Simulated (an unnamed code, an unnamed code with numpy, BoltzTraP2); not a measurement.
## Mg2NCl: |S| of electrons against n = N_ionised, fitted and tested on a withheld row

System: Mg2NCl, 2 Mg, 1 N and 1 Cl in the cell, space group R-3m. Cell as run: a = 6.228, b = 6.228, c = 6.228 Å, angles 30.6, 30.6, 30.6°, 4 atoms. From the study “What limits the mobility in Mg2NCl”.

Method: DFT PBEsol, scalar-relativistic, plane waves, PAW (unnamed code). Settings shared by all rows: cutoff 420 eV. The relaxation-time mobilities include in-scattering, computed again from the inputs after a first pass without it. The continuum model cannot tell whether a carrier traps itself on a few atoms, as holes do in many halides and oxides. Two models stand side by side: the polaron model dresses the carrier and counts polar modes alone, while the relaxation-time model keeps the bare mass and adds acoustic and impurity scattering, so their mobilities need not agree. Hellwarth's formula also reads low where kT is well under the phonon energy, by about 3kT/2ħω. These are closed-form models on parabolic, isotropic bands, good for trends.

Parabolic valleys; elastic rates added, polar scattering with in-scattering (Rode's ladder).

Computed values, one withheld:

```tsv
n = N_ionised (cm⁻³)	|S| of electrons (μV/K)
1.000e15	851
1.000e16	?
1.000e17	457
1.000e18	267
1.000e19	110
1.000e20	31
```

Choose a law, fit it, and give the withheld |S| of electrons (n = N_ionised = 1.000e16 cm⁻³).

**Law.** For a non-degenerate semiconductor the Seebeck coefficient moves by (k/e) ln 10 = 198 μV/K for each decade of carriers, a straight line in log10 n. Only rows with |S| over 200 μV/K (a picked bound, near the onset of degeneracy) and past any maximum of |S| are used. In symbols, S = c0 + c1 log10 n, with |S| of electrons in μV/K.

**Fit.** Least squares on 3 rows: the means are 16.6667 for log10 n and 525 for the value; the sums about the means are Sxx = 4.66667 and Sxy = -910. So c1 = Sxy/Sxx = -195 and c0 = 525 − c1 × 16.6667 = 3775.

```tsv
n = N_ionised (cm⁻³)	log10 n	computed	fit	computed − fit
1.000e15	15	851	850.0	1.0
1.000e17	17	457	460.0	-3.0
1.000e18	18	267	265.0	2.0
```

The slope is -195 μV/K a decade, 98 % of the non-degenerate 198.

**Prediction.** At n = N_ionised = 1.000e16 cm⁻³, log10 n = 16, so the law predicts 655.0 μV/K. The computed value is 653 μV/K, 2.0 below the prediction (0.3 % of it). The row lies between fitted rows, so this is an interpolation.

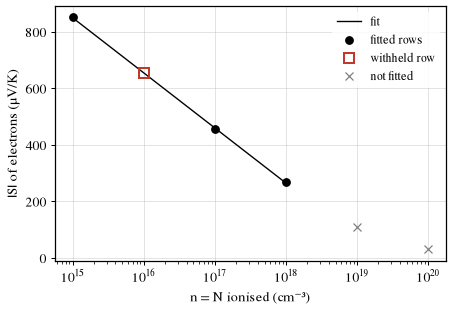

The rows, the fitted law and the withheld row.

Measured cost of this study's runs, whether or not they are used above (PBEsol, Mg2NCl, 4 atoms), all on 2 threads of Arm Neoverse V2, shared host:

| program | run | k-mesh | cutoff | dense mesh | runs | wall time |
| --- | --- | --- | --- | --- | --- | --- |
| unnamed code | SCF | 6×6×6 | 420 eV | – | 1 | 0.89 s |
| unnamed code | cell relaxation | 9×9×9 | 420 eV | – | 2 | 4.2 to 14 s each |
| unnamed code | SCF, dense-mesh levels and bands, from a saved state | 9×9×9 | 420 eV | 18×18×18 | 1 | 12 s |
| unnamed code | SCF and states at listed k-points, from a saved state | 9×9×9 | 420 eV | – | 1 | 4.8 s |
| BoltzTraP2 | BoltzTraP2 interpolation and integration | – | – | 18×18×18 | 2 | 5.2 to 7.9 s each |
| unnamed code | relaxation of atoms and states at listed k-points | 9×9×9 | 420 eV | – | 6 | 5 to 16 s each |
| unnamed code | SCF | 9×9×9 | 420 eV | – | 2 | 1.8 to 3.8 s each |
| unnamed code | DFPT phonons | 9×9×9 | 420 eV | – | 1 | 3.1 min |
| unnamed code | SCF | 9×9×9 | 1142.9 eV | – | 1 | 10 s |
| unnamed code | SCF, dense-mesh levels and bands, from a saved state | 9×9×9 | 1142.9 eV | 18×18×18 | 1 | 50 s |
| unnamed code | SCF and states at listed k-points, from a saved state | 9×9×9 | 1142.9 eV | – | 1 | 19 s |

[Launcher and loader lines and one remark on files are left out of these logs.]

[Logs are printed without paths, hosts, clocks, repeated set-up lines and the standing remarks that a program may print on its own settings, such as how far it seeks lower states.]

[Hosts, paths, dates, database ids (printed as entryN), source tags and the programs' standing remarks are cut or masked in the printed files.]
